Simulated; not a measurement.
# Atoms in NaPF₆

NaPF₆, cubic, space group Fm3̄m (No. 225), a = 7.848 Å. This is the relaxed structure, by PBEsol.

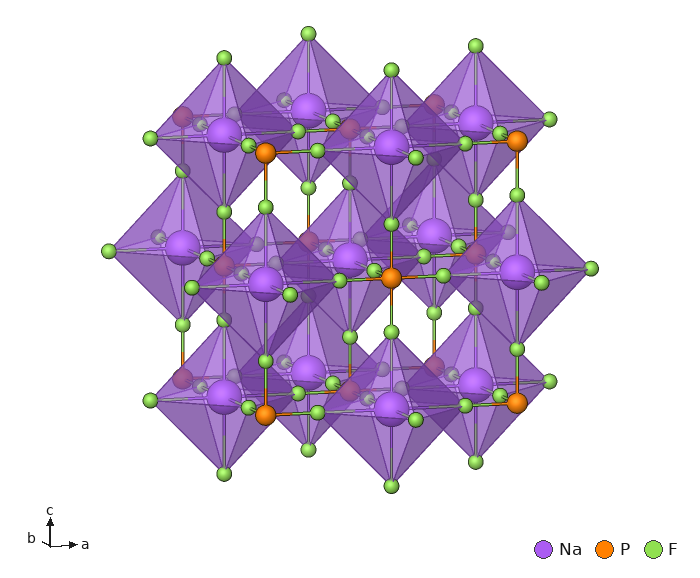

The Na atoms sit inside the shaded polyhedra. Thin lines mark the conventional cell. Atoms beyond the cell are drawn where they complete the neighbours of those inside.

Around each Na lie six F, at the corners of a regular octahedron, 2.30 Å away. Each P has six F neighbours, 1.62 Å away, at the corners of a regular octahedron. No two NaF₆ octahedra have an atom in common. No two PF₆ octahedra have an atom in common. Each F is bound to one Na and one P. Taken together, the bonds run through the whole crystal in three dimensions.

The conventional cell holds 4 formula units in 483.3 Å³, which makes a density of 2.31 g/cm³. The run says nothing on whether this crystal structure is the stable one.

The run (cell relaxation, PBEsol, NaPF6, 8 atoms, k-mesh 6×6×6, cutoff 420 eV) took 19 s on 1 thread of Arm Neoverse V2, shared host.
